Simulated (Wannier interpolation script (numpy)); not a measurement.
# The intrinsic spin Hall effect of CuPd

CuPd in the cubic space group Pm3̄m, with a = 2.988 Å. Bands with spin–orbit coupling from LDA in the unnamed code were turned into Wannier functions on 5 × 5 × 5 k-points and interpolated to 70 × 70 × 70 for the sum, with Fermi occupations at 100 K. The component σ^z_xy gives the flow along x of spin along z when the field points along y; the unit is (ħ/e) S/cm, and numbers given in ħ/2e are twice as large. In this cubic crystal one number holds for every such set of perpendicular axes, up to the sign.

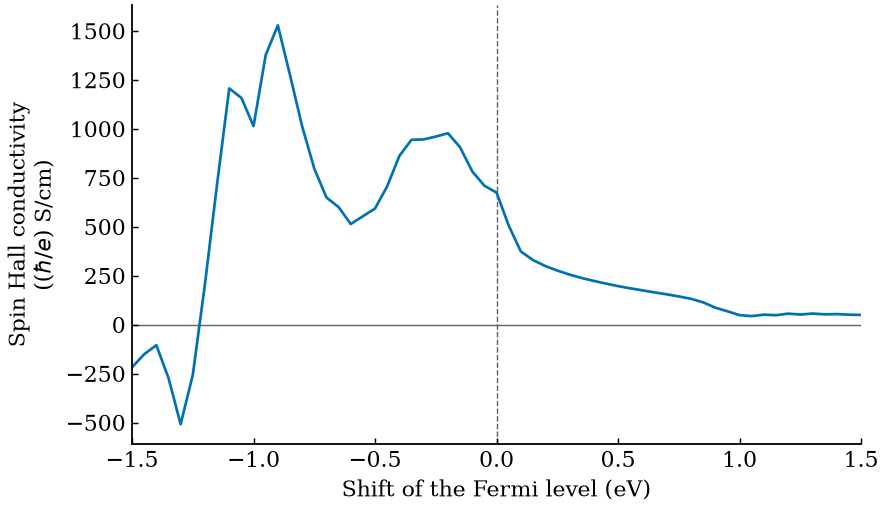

At the Fermi level the spin Hall conductivity is 675 (ħ/e) S/cm. A shift by up to 0.1 eV either way takes it anywhere between 374 and 783 (ħ/e) S/cm. The sign changes at about −1.20 eV. The curve lies farthest from zero at −0.90 eV, with 1530 (ħ/e) S/cm. Other potentials or Wannier functions can move such values by a tenth or more. Small kinks in the curve can come from the finite mesh. The shift moves the filling alone; the bands stay those of the pure crystal. The sum holds the intrinsic contribution only, without scattering. Whether CuPd has this structure at room temperature isn't tested here.

Values given without a source come from calculations.

Measured cost: 50 s on 2 threads of Arm Neoverse V2, shared host (Wannier interpolation script, sums over meshes up to 70×70×70, LDA, spin-orbit, CuPd, 2 atoms, k-mesh 5×5×5, cutoff 420 eV). The earlier runs whose files it reads are not counted.
